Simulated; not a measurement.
# AlN: the dielectric function

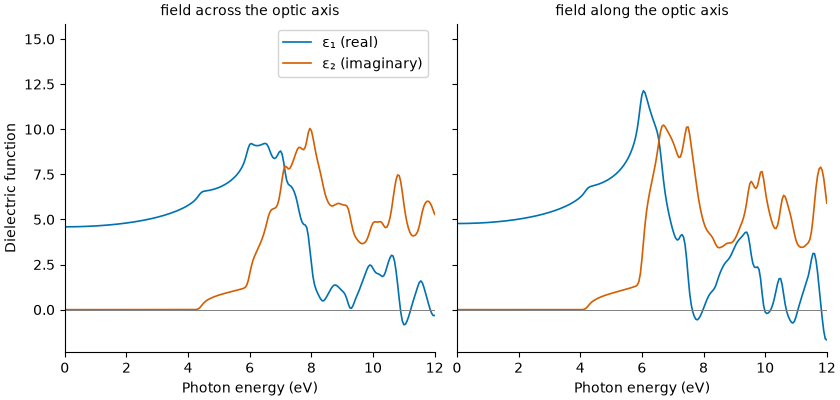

AlN in the hexagonal space group P6₃mc; a = 3.113 Å and c = 4.981 Å. The run used PBE, for independent particles, on a mesh of 9 × 9 × 5 k-points, with Gaussian lines of 0.17 eV full width.

The curve of ε₁ starts from ε∞ = 4.59 with the field across the optic axis, which gives a refractive index of 2.14 for light well below the gap. ε₂ is largest at 8.0 eV, where it reaches 10.0, with further clear peaks at 10.8 and 11.8 eV. ε₁ first turns negative at 10.9 eV. With the field along the optic axis, ε₁ starts from 4.77 (an index of 2.18). ε₂ is largest at 6.7 eV (10.2) and almost as large at 7.5 eV, with further clear peaks at 9.9 and 11.8 eV. ε₁ first turns negative at 7.6 eV. The smallest vertical gap on the mesh is 4.21 eV.

Weak waves in the curves can still stem from the k-mesh. Excitons are missing, so measured absorption is stronger near its onset. Local fields are left out too. PBE as a rule gives too small a gap, so direct absorption probably starts at a higher energy in the real crystal.

Unless a measurement is named, the values are calculated.

The run (SCF and optical response, PBE, AlN, 4 atoms, k-mesh 9×9×5, cutoff 420 eV, dense mesh 9×9×5) took 33 s on 4 threads of AMD EPYC (Zen 3), shared host.
